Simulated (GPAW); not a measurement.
## Electronic structure of HfO2 in real space

```cif
data_structure
_symmetry_space_group_name_H-M 'P 1'
_symmetry_Int_Tables_number 1
_cell_length_a 5.2195
_cell_length_b 5.0048
_cell_length_c 5.0327
_cell_angle_alpha 90.000
_cell_angle_beta 90.000
_cell_angle_gamma 90.000
_cell_volume 131.46
loop_
_atom_site_label
_atom_site_type_symbol
_atom_site_fract_x
_atom_site_fract_y
_atom_site_fract_z
_atom_site_occupancy
Hf1 Hf 0.96699 0.73252 0.74144 1
Hf2 Hf 0.53301 0.73252 0.24144 1
Hf3 Hf 0.46699 0.26748 0.74144 1
Hf4 Hf 0.03301 0.26748 0.24144 1
O1 O 0.63213 0.92865 0.87927 1
O2 O 0.86787 0.92865 0.37927 1
O3 O 0.23395 0.53988 0.49229 1
O4 O 0.26605 0.53988 0.99229 1
O5 O 0.76605 0.46012 0.99229 1
O6 O 0.73395 0.46012 0.49229 1
O7 O 0.13213 0.07135 0.87927 1
O8 O 0.36787 0.07135 0.37927 1
```

Space group Pca2₁; a structure from a database of computed crystals, not necessarily the ambient phase; computed pressure about 10 GPa in this cell.

These are results of GPAW, GPAW Kohn-Sham DFT of a periodic cell, PBE, GPAW PAW data sets (gpaw-data 1.2.1), not measurements.

Core electrons are frozen (PAW), and the valence fields are smoothed inside the atomic spheres.

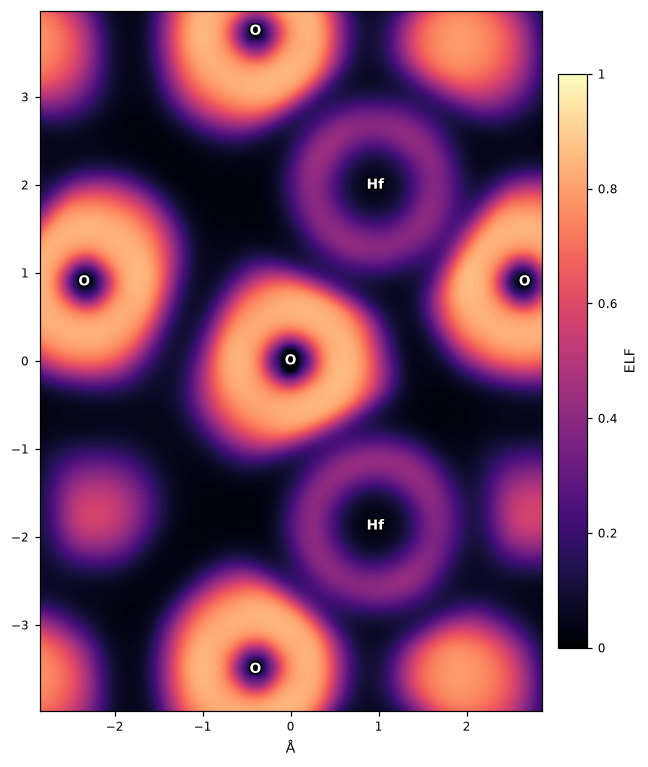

Figure 1. ELF on the (101) plane of the conventional cell.

**Read the bonding off the picture.**

The plane passes through Hf and O nuclei. Atoms just off the plane (O, 0.8 Å away) can leave unmarked features too. Hf–O (2.02 Å): the ELF peaks at about 0.85 in the valence shell of O, 0.6 Å from its nucleus, and drops to about 0.25 between the two atoms: no shared electron pair shows on this line. Hf–O (2.11 Å): the ELF peaks at about 0.85 in the valence shell of O, 0.6 Å from its nucleus, and drops to about 0.25 between the two atoms (no localised pair shows between them). Hf–O (2.23 Å): the ELF peaks at about 0.85 in the valence shell of O, 0.6 Å from its nucleus, and drops to about 0.20 between the two atoms; no shared electron pair shows on this line.

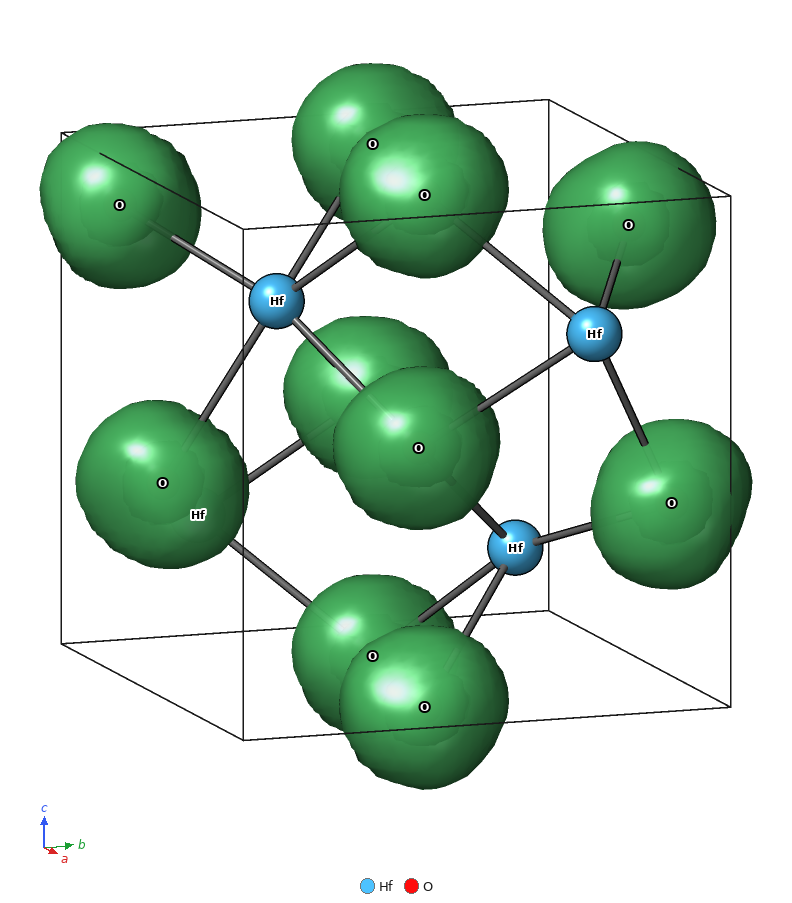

Figure 2. Isosurface of the electron localisation function at 0.75 (green), seen slightly off an axis. Core shells and regions of very low density are left out. Sticks mark near contacts.

**Where are the electrons localised?**

At this value the surface marks out eight regions wrapped around O (the valence shell of each), counted in one cell of 12 atoms. Any copies at cell faces, edges or corners count once.

**Metal or insulator at this level of theory?**

It is gapped, with a Kohn–Sham gap of 4.5 eV on the k-point mesh (the band edges may lie off the mesh, which would make the gap smaller).

Time and hardware: the GPAW run behind this (12 atoms in its input) took 3.6 min on one thread of Arm Neoverse V1. The host was shared with other jobs, which can slow a run.
